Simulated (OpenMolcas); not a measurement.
# Multiconfigurational calculation, with input and output: Ni²⁺

- system: Ni²⁺, among 6 point charges of −2 e at 2.09 Å, octahedron (Oh), whose field is part of the energies.
- method: state-averaged CASSCF, active space 8 electrons in the shell 3d, basis ANO-RCC-VDZP, DKH2 scalar Hamiltonian, spin-orbit coupling by RASSI with atomic mean-field integrals (OpenMolcas)

## The input
```
&GATEWAY
Coord
1

Ni 0.0 0.0 0.0
Basis=ANO-RCC-VDZP
Group=XYZ
NoMove
AngMom=0.0 0.0 0.0
AMFI
XField
3 Angstrom 0
2.090000 0.000000 0.000000 -2.000000
0.000000 2.090000 0.000000 -2.000000
0.000000 0.000000 2.090000 -2.000000
&SEWARD
&RASSCF
FileOrb=start.orb
Symmetry=1
Spin=3
nActEl=8 0 0
Inactive=3 6
Ras2=5 0
CIRoot=10 10 1
SDav=10
CIMx=300
Iter=120 100
PrWF=0.3
OrbListing=Nothing
MaxOrb=0
>>> COPY $Project.JobIph JOB001
&RASSCF
FileOrb=start.orb
Symmetry=1
Spin=1
nActEl=8 0 0
Inactive=3 6
Ras2=5 0
CIRoot=15 15 1
SDav=15
CIMx=300
Iter=120 100
PrWF=0.3
OrbListing=Nothing
MaxOrb=0
>>> COPY $Project.JobIph JOB002
&RASSI
NrOfJobIphs=2 10 15
1 2 3 4 5 6 7 8 9 10
1 2 3 4 5 6 7 8 9 10 11 12 13 14 15
IphNames
JOB001
JOB002
EJob
SpinOrbit
DIPRint=1.0
SOCoupling=1000.0
Subsets=2
Property=9
'ANGMOM' 1 'ANGMOM' 2 'ANGMOM' 3 'MLTPL  1' 1 'MLTPL  1' 2 'MLTPL  1' 3
'AMFI' 1 'AMFI' 2 'AMFI' 3
SOProperty=3
'ANGMOM' 1 'ANGMOM' 2 'ANGMOM' 3
```

The file start.orb holds starting orbitals from an earlier step. A driver script formed the levels outside the program, from RASSI's spin-orbit matrix and the active-space energies, averaged over the components of each term or state.

Hardware: 1 thread of Arm Neoverse V1, 24 GiB of memory available, shared host.

Run as:
```bash
OMP_NUM_THREADS=1 MOLCAS_MEM=1689 MOLCAS_PROJECT=a pymolcas a.inp > a.log  # once for each step of the input, in one work folder
```

## Output (extracts)
```
--- SEWARD ---
Basis set label: NI.ANO-RCC...5S4P2D1F.

      Electronic valence basis set:
      ------------------
      Associated Effective Charge  28.000000 au
      Associated Actual Charge     28.000000 au
      Nuclear Model: Point charge

      Shell  nPrim  nBasis  Cartesian Spherical Contaminant
         s      21       5        X
         p      15       4        X
         d      10       2                 X
         f       6       1                 X
                  Relativistic Douglas-Kroll-Hess integrals:
                    - DKH order of Hamiltonian: 2
                    - DKH order of Properties : 0
                  Atomic mean-field integrals
--- RASSCF ---
Wave function specifications:
      -----------------------------

      Number of closed shell electrons          18
      Number of electrons in active shells       8
      Max number of holes in RAS1 space          0
      Max nr of electrons in RAS3 space          0
      Number of inactive orbitals                9
      Number of active orbitals                  5
      Number of secondary orbitals              20
      Spin quantum number                      1.0
      State symmetry                             1
Orbital specifications:
      -----------------------

      Symmetry species                           1   2
                                                ag  au
      Frozen orbitals                            0   0
      Inactive orbitals                          3   6
      Active orbitals                            5   0
      RAS1 orbitals                              0   0
      RAS2 orbitals                              5   0
      RAS3 orbitals                              0   0
      Secondary orbitals                         7  13
      Deleted orbitals                           0   0
      Number of basis functions                 15  19
      Number of CSFs                            10
      Number of root(s) required                10
      Iter CI   SX   CI       RASSCF       Energy    max ROT     max BLB   max BLB  Level Ln srch  Step   QN
          iter iter root      energy       change     param      element    value   shift minimum  type update
 Nr of preliminary CI iterations:   1
      Total energies have been shifted. Add                -1000.00 au
        1   1    6    0  -524.15890443    0.00E+00  -8.44E-02    8  15 1  3.40E-01*  0.25   0.00    SX    NO
        2   1    6    0  -524.19887456   -4.00E-02*  4.84E-02    5  11 2  2.54E-01*  0.54   0.00    SX    NO
        3   1    5    0  -524.22164524   -2.28E-02* -3.31E-02    4  10 2 -1.45E-01*  0.34   0.00    SX    NO
        4   1    6    0  -524.22831557   -6.67E-03*  2.40E-02    6  12 2  1.08E-01*  0.47   0.00    SX    NO
        5   1    5    0  -524.23274505   -4.43E-03* -9.33E-03    5  11 2 -7.63E-02*  0.37   0.59    LS   YES
        6   1    5    0  -524.23672307   -3.98E-03* -7.83E-04    8  15 1  4.31E-03*  0.41   1.04    QN   YES
        7   1    4    0  -524.23673469   -1.16E-05*  2.46E-04    6  13 1  7.63E-04*  0.41   1.15    QN   YES
        8   1    4    0  -524.23673546   -7.69E-07* -6.99E-05    5  12 1 -2.39E-04*  0.41   1.28    QN   YES
        9   1    4    0  -524.23673553   -6.71E-08*  3.84E-06    6  12 2  4.20E-05   0.41   1.06    QN   YES
       10   1    3    0  -524.23673553   -6.35E-10  -3.76E-07    6  12 2  5.14E-06   0.41   1.09    QN   YES
      Convergence after 10 iterations
       11   1    3    0  -524.23673553   -7.50E-12  -3.76E-07    5  12 1  2.94E-07   0.41   1.09    QN   YES
      Natural orbitals and occupation numbers for root  1
      sym 1:   2.000000   2.000000   1.000000   2.000000   1.000000
      Natural orbitals and occupation numbers for root  2
      sym 1:   2.000000   1.799012   1.200988   1.200988   1.799012
      Natural orbitals and occupation numbers for root  3
      sym 1:   1.930587   1.069413   1.930587   2.000000   1.069413
::    RASSCF root number  1 Total energy:  -1524.28356060
::    RASSCF root number  2 Total energy:  -1524.26666342
::    RASSCF root number  3 Total energy:  -1524.26666342
::    RASSCF root number  4 Total energy:  -1524.26666342
::    RASSCF root number  5 Total energy:  -1524.25343234
::    RASSCF root number  6 Total energy:  -1524.25343234
::    RASSCF root number  7 Total energy:  -1524.25343234
::    RASSCF root number  8 Total energy:  -1524.17450248
::    RASSCF root number  9 Total energy:  -1524.17450248
::    RASSCF root number 10 Total energy:  -1524.17450248
--- RASSCF ---
Wave function specifications:
      -----------------------------

      Number of closed shell electrons          18
      Number of electrons in active shells       8
      Max number of holes in RAS1 space          0
      Max nr of electrons in RAS3 space          0
      Number of inactive orbitals                9
      Number of active orbitals                  5
      Number of secondary orbitals              20
      Spin quantum number                      0.0
      State symmetry                             1
Orbital specifications:
      -----------------------

      Symmetry species                           1   2
                                                ag  au
      Frozen orbitals                            0   0
      Inactive orbitals                          3   6
      Active orbitals                            5   0
      RAS1 orbitals                              0   0
      RAS2 orbitals                              5   0
      RAS3 orbitals                              0   0
      Secondary orbitals                         7  13
      Deleted orbitals                           0   0
      Number of basis functions                 15  19
      Number of CSFs                            15
      Number of root(s) required                15
      Iter CI   SX   CI       RASSCF       Energy    max ROT     max BLB   max BLB  Level Ln srch  Step   QN
          iter iter root      energy       change     param      element    value   shift minimum  type update
 Nr of preliminary CI iterations:   1
      Total energies have been shifted. Add                -1000.00 au
        1   1    3    0  -524.15203961    0.00E+00   2.93E-03    4  11 1 -1.11E-02*  0.41   0.00    SX    NO
        2   1    5    0  -524.15212911   -8.95E-05* -1.51E-03    6  12 2 -9.77E-03*  0.40   0.00    SX    NO
        3   1    5    0  -524.15215068   -2.16E-05*  1.24E-03    6  12 2  4.99E-03*  0.41   0.00    SX    NO
        4   1    5    0  -524.15216096   -1.03E-05*  8.83E-04    6  12 2 -4.15E-03*  0.40   0.00    SX    NO
        5   1    5    0  -524.15216634   -5.37E-06* -3.73E-04    6  12 2  2.93E-03*  0.41   0.58    LS   YES
        6   1    3    0  -524.15217260   -6.27E-06*  7.26E-06    6  12 2 -6.17E-05   0.41   1.00    QN   YES
        7   1    3    0  -524.15217261   -3.69E-09  -2.71E-06    6  12 2 -1.56E-05   0.41   1.33    QN   YES
      Convergence after  7 iterations
        8   1    3    0  -524.15217261   -2.58E-10  -2.71E-06    4  11 1  7.67E-07   0.41   1.33    QN   YES
      Natural orbitals and occupation numbers for root  1
      sym 1:   1.800589   1.992076   1.872167   1.167584   1.167584
      Natural orbitals and occupation numbers for root  2
      sym 1:   1.975965   1.904388   1.167584   1.784478   1.167584
      Natural orbitals and occupation numbers for root  3
      sym 1:   1.527492   1.571514   1.415838   1.492311   1.992845
::    RASSCF root number  1 Total energy:  -1524.20035614
::    RASSCF root number  2 Total energy:  -1524.20035614
::    RASSCF root number  3 Total energy:  -1524.18840133
::    RASSCF root number  4 Total energy:  -1524.18840133
::    RASSCF root number  5 Total energy:  -1524.18840133
::    RASSCF root number  6 Total energy:  -1524.15635872
::    RASSCF root number  7 Total energy:  -1524.15267692
::    RASSCF root number  8 Total energy:  -1524.15267692
::    RASSCF root number  9 Total energy:  -1524.15267692
::    RASSCF root number 10 Total energy:  -1524.14582908
::    RASSCF root number 11 Total energy:  -1524.14582908
::    RASSCF root number 12 Total energy:  -1524.14276680
::    RASSCF root number 13 Total energy:  -1524.14276680
::    RASSCF root number 14 Total energy:  -1524.14276680
::    RASSCF root number 15 Total energy:  -1523.98232479
--- RASSI ---
SPIN-FREE ENERGIES:
  (Shifted by EMIN (a.u.) =      -1524.2835605978)

 SF State       Relative EMIN(au)   Rel lowest level(eV)    D:o, cm**(-1)      L_eff

     1             0.0000000000        0.0000000000              0.0000         3.0
     2             0.0168971784        0.4597956467           3708.5020         3.0
     3             0.0168971784        0.4597956467           3708.5020         3.0
     4             0.0168971784        0.4597956467           3708.5020         3.0
     5             0.0301282567        0.8198316288           6612.3880         3.0
     6             0.0301282567        0.8198316288           6612.3880         3.0
     7             0.0301282567        0.8198316288           6612.3880         3.0
    11             0.0832044541        2.2641085381          18261.2669         2.2
    12             0.0832044541        2.2641085381          18261.2669         2.2
    13             0.0951592651        2.5894155179          20885.0446         2.1
    14             0.0951592651        2.5894155179          20885.0446         2.1
    15             0.0951592651        2.5894155179          20885.0446         2.1
    10             0.1090581202        2.9676226328          23935.4907         1.0
     8             0.1090581202        2.9676226328          23935.4907         1.0
     9             0.1090581202        2.9676226328          23935.4907         1.0
    16             0.1272018820        3.4613395427          27917.5862         4.0
    17             0.1308836813        3.5615264061          28725.6477         4.0
    18             0.1308836813        3.5615264061          28725.6477         4.0
    19             0.1308836813        3.5615264061          28725.6477         4.0
    20             0.1377315133        3.7478654055          30228.5731         3.9
    21             0.1377315133        3.7478654055          30228.5731         3.9
    22             0.1407938003        3.8311944797          30900.6674         4.0
    23             0.1407938003        3.8311944797          30900.6674         4.0
    24             0.1407938003        3.8311944797          30900.6674         4.0
    25             0.3012358033        8.1970437952          66113.6169         0.1
     Dipole printing threshold changed to   1.00000000E+00
Eigenvalues of complex Hamiltonian:
   -----------------------------------
  (Shifted by EMIN (a.u.) =      -1524.2835605978)

 SO State       Relative EMIN(au)   Rel lowest level(eV)    D:o, cm**(-1)     J-value

     1            -0.0011518900        0.0000000000              0.0000         2.8
     2            -0.0011518900        0.0000000000              0.0000         2.9
     3            -0.0011518900        0.0000000000              0.0000         2.9
     4             0.0144621612        0.4248799760           3426.8881         3.3
     5             0.0144621612        0.4248799760           3426.8881         2.7
     6             0.0153415020        0.4488080602           3619.8811         3.0
     7             0.0153415020        0.4488080602           3619.8811         2.5
     8             0.0153415020        0.4488080602           3619.8811         3.2
     9             0.0179660960        0.5202268991           4195.9129         2.4
    10             0.0179660960        0.5202268991           4195.9129         2.4
    11             0.0179660960        0.5202268991           4195.9129         2.4
    12             0.0184338695        0.5329556642           4298.5773         2.4
    13             0.0254022303        0.7225744237           5827.9558         3.2
    14             0.0285135708        0.8072383106           6510.8161         2.8
    15             0.0285135708        0.8072383106           6510.8161         2.8
    16             0.0285135708        0.8072383106           6510.8161         2.5
    17             0.0329207517        0.9271638136           7478.0805         2.1
    18             0.0329207517        0.9271638136           7478.0805         2.1
    19             0.0329207517        0.9271638136           7478.0805         1.9
    20             0.0335271542        0.9436648658           7611.1704         2.1
    21             0.0335271542        0.9436648658           7611.1704         1.5
    22             0.0830123067        2.2902244632          18471.9060         1.4
    23             0.0830123067        2.2902244632          18471.9060         2.0
    24             0.0938543952        2.5852527223          20851.4694         1.5
    25             0.0938543952        2.5852527223          20851.4694         1.8
    26             0.0938543952        2.5852527223          20851.4694         1.5
    27             0.1081457664        2.9741407433          23988.0628         1.0
    28             0.1081457664        2.9741407433          23988.0628         2.0
    29             0.1090938940        2.9999406092          24196.1528         1.8
    30             0.1090938940        2.9999406092          24196.1528         1.8
    31             0.1090938940        2.9999406092          24196.1528         1.0
    32             0.1106021798        3.0409831575          24527.1833         0.7
    33             0.1106021798        3.0409831575          24527.1833         0.7
    34             0.1106021798        3.0409831575          24527.1833         1.0
    35             0.1118351385        3.0745336725          24797.7864         0.1
    36             0.1273061451        3.4955212084          28193.2799         3.2
    37             0.1309732928        3.5953093804          28998.1258         3.8
    38             0.1309732928        3.5953093804          28998.1258         2.7
    39             0.1309732928        3.5953093804          28998.1258         3.0
    40             0.1378721341        3.7830364154          30512.2464         3.3
    41             0.1378721341        3.7830364154          30512.2464         2.9
Weights of the five most important spin-orbit-free states for each spin-orbit state.

 SO State  Total energy (au)           Spin-free states, spin, and weights
 -------------------------------------------------------------------------------------------------------
    1        -0.001152       1 1.0  0.9446    3 1.0  0.0268    4 1.0  0.0225    2 1.0  0.0050   15 0.0  0.0002
    2        -0.001152       1 1.0  0.9446    2 1.0  0.0236    4 1.0  0.0160    3 1.0  0.0146    5 1.0  0.0002
    3        -0.001152       1 1.0  0.9446    2 1.0  0.0257    4 1.0  0.0158    3 1.0  0.0128    6 1.0  0.0003
    4         0.014462       4 1.0  0.4879    2 1.0  0.2615    3 1.0  0.1729    5 1.0  0.0387    6 1.0  0.0241
    5         0.014462       3 1.0  0.4420    2 1.0  0.3534    4 1.0  0.1269    7 1.0  0.0375    6 1.0  0.0266
    6         0.015342       4 1.0  0.4838    3 1.0  0.3926    2 1.0  0.0657    7 1.0  0.0285    5 1.0  0.0242
    7         0.015342       2 1.0  0.4653    3 1.0  0.4123    4 1.0  0.0645    6 1.0  0.0271    5 1.0  0.0248
    8         0.015342       2 1.0  0.4111    4 1.0  0.3939    3 1.0  0.1372    6 1.0  0.0256    7 1.0  0.0234
    9         0.017966       4 1.0  0.4169    2 1.0  0.2488    3 1.0  0.2411    1 1.0  0.0539    7 1.0  0.0171
   10         0.017966       4 1.0  0.4338    2 1.0  0.2497    3 1.0  0.2232    1 1.0  0.0539    7 1.0  0.0168
   11         0.017966       3 1.0  0.4425    2 1.0  0.4082    4 1.0  0.0561    1 1.0  0.0539    5 1.0  0.0181
   12         0.018434       3 1.0  0.3333    4 1.0  0.3333    2 1.0  0.3333    1 1.0  0.0000    6 1.0  0.0000
```

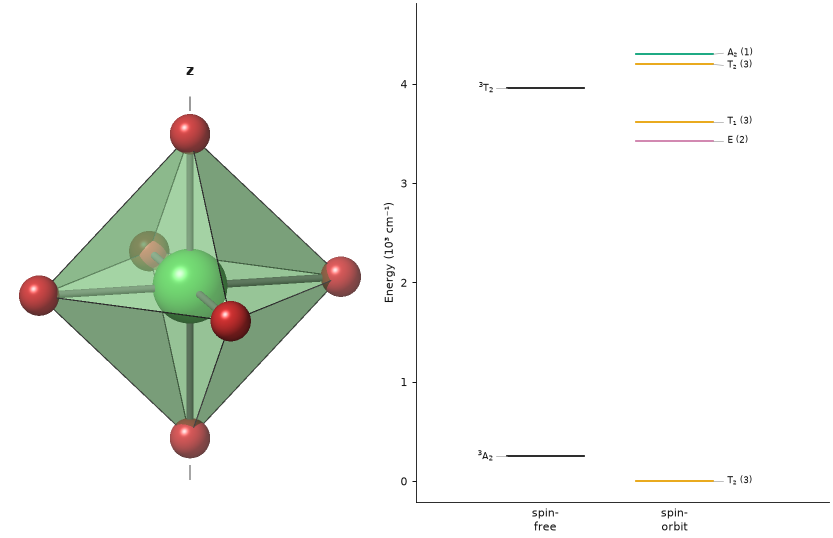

Fig. 1: Ni²⁺ (3d⁸) among 6 point charges of −2 e at 2.09 Å, arranged as: octahedron (Oh), with its levels. Labels give the representation in O, Td, D4 or D3 as the site allows (double group for half-integer spin) where it could be assigned and, in brackets, the degeneracy; spin-free states, where drawn, share the zero of the spin-orbit levels. The ground level is T₂, 3-fold degenerate, 100 % from states of spin multiplicity 3. The next level lies at 3,430 cm⁻¹ (E). The lowest spin-free state is ³A₂, from the free-ion F term; of the same spin there follows at 3,710 cm⁻¹ (³T₂) above it.

## Summary

| quantity | value |
| --- | --- |
| outcome | converged |
| energy of the lowest spin-free term | −1524.28356 hartree |
| energy of the lowest spin-orbit level | −1524.28471 hartree |
| largest spread among components of a term | 0.0 cm⁻¹ |
| wall time | 5.2 s |

## Remarks

Without dynamic correlation the splittings between terms come out too large, often by 20 to 50 %. To bear in mind: point charges lack covalency, field too small at true ligand charges.
